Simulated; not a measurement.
# Cl interstitial in SrCl₂: how the atoms around it move

A Cl interstitial in SrCl₂, a crystal with space group Fm3̄m: charge state +1, in a supercell of 55 atoms whose total spin moment was set to 2 μB. The atoms were relaxed with PBEsol.

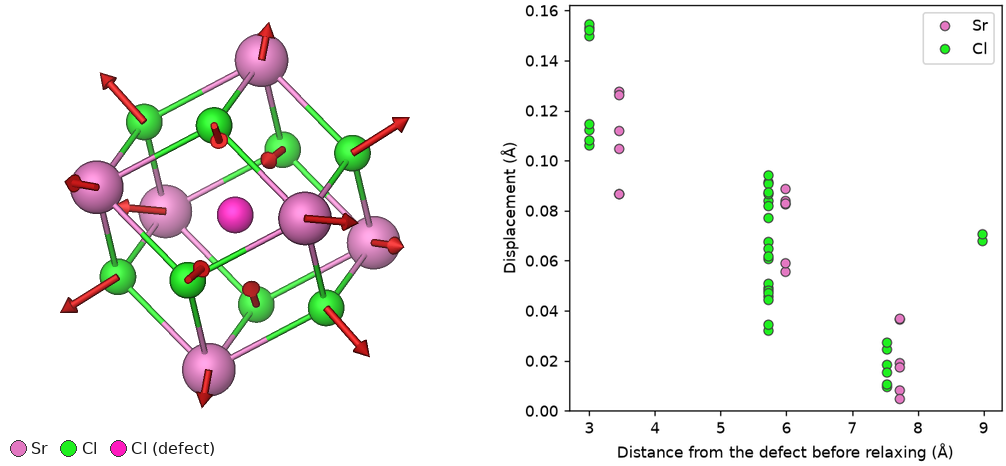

Left: the surroundings of the defect before relaxing, with arrows 10 times as long as the displacements. Right: how far each other atom moves.

The nearest neighbours of the Cl atom are eight Cl. Some of them move toward it and others away: Cl from 2.99 Å to 2.87–3.14 Å. The largest displacement of another atom is 0.15 Å; beyond 4.9 Å, half the shortest distance between a defect and its periodic image, no atom moves by more than 0.10 Å.

The run (relaxation of atoms, PBEsol, spin-polarised, Sr18Cl37, 55 atoms, charge +1, k-mesh 1×1×1, cutoff 420 eV) took 5.6 min on 4 threads of Arm Neoverse V1, shared host.
